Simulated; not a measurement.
# Formation energy of V_F in BaSnF₆

An F vacancy (V_F) in BaSnF₆ (R3̄), in a supercell of 64 atoms. The energies are LDA results of an electronic-structure code. Formation energies are given with chemical potentials of the pure elements. For F this is the F-rich limit, where the defect costs the most; other conditions shift all charge states alike. The solid line is the lowest formation energy, dotted lines continue each charge state, and the slope is the charge.

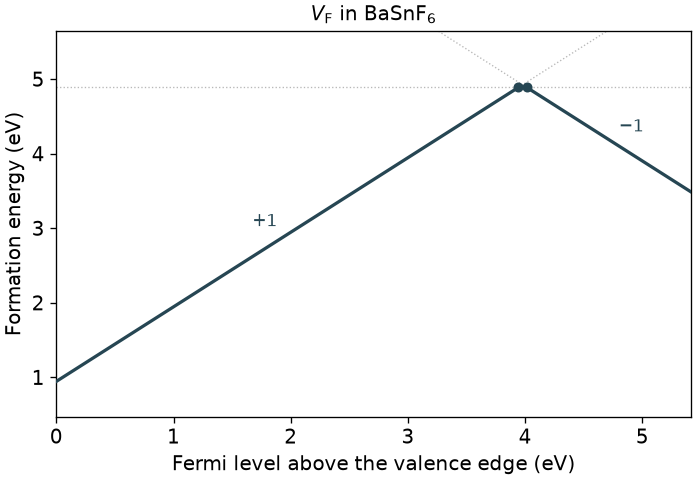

**Which charge state is the lowest with the Fermi level 1.1 eV above the valence edge, and what does the defect cost there?** +1, at 2.05 eV.

**Where is the level ε(+1/0)?** 3.94 eV above the valence edge, which is 1.47 eV below the conduction edge.

**Does it act as a donor or an acceptor when the Fermi level is in the middle of the gap?** As a donor: it is positively charged.

Charge states from +1 to −1 were run. Charged states carry corrections for the periodic images and the potential's zero, of up to 0.31 eV. The gap of 5.42 eV is that of LDA, which is as a rule too small; with a hybrid functional levels can move by an eV or more too. Whether BaSnF₆ takes this structure at room conditions isn't tested here.

Unless a measurement is named, the values are calculated.

Wall times in the study that this comes from, which may hold more runs than are used here, all on 4 threads of Arm Neoverse V1, shared host:

| run | level | formula | atoms | charge | k-mesh | cutoff | wall time |
| --- | --- | --- | --- | --- | --- | --- | --- |
| cell relaxation | LDA | BaSnF6 | 8 | 0 | 6×6×6 | 420 eV | 27 s |
| DFPT phonons | LDA | BaSnF6 | 8 | 0 | 5×5×5 | 420 eV | 2 min |
| relaxation of atoms | LDA | Ba8Sn8F47 | 63 | -1 | 1×1×1 | 420 eV | 56 s |
| relaxation of atoms | LDA, spin-polarised | Ba8Sn8F47 | 63 | 0 | 1×1×1 | 420 eV | 82 s |
| relaxation of atoms | LDA | Ba8Sn8F47 | 63 | +1 | 1×1×1 | 420 eV | 48 s |
| relaxation of atoms and bands | LDA | BaSnF6 | 8 | 0 | 2×2×2 | 420 eV | 12 s |
| SCF | LDA | Ba8Sn8F47 | 63 | -1 | 2×2×2 | 420 eV | 2 min |
| SCF and fields at the nuclei | LDA, spin-polarised | Ba8Sn8F47 | 63 | 0 | 2×2×2 | 420 eV | 4.9 min |
| SCF | LDA | Ba8Sn8F47 | 63 | +1 | 2×2×2 | 420 eV | 1.8 min |
| SCF and bands | LDA | BaSnF6 | 8 | 0 | 4×4×4 | 420 eV | 12 s |
| place-levels (post-processing) | LDA | Ba8Sn8F47 | 63 | 0 | – | – | 0.2 s |

Each time is that of one step. Some steps read the files of earlier runs, which need not all be listed here.
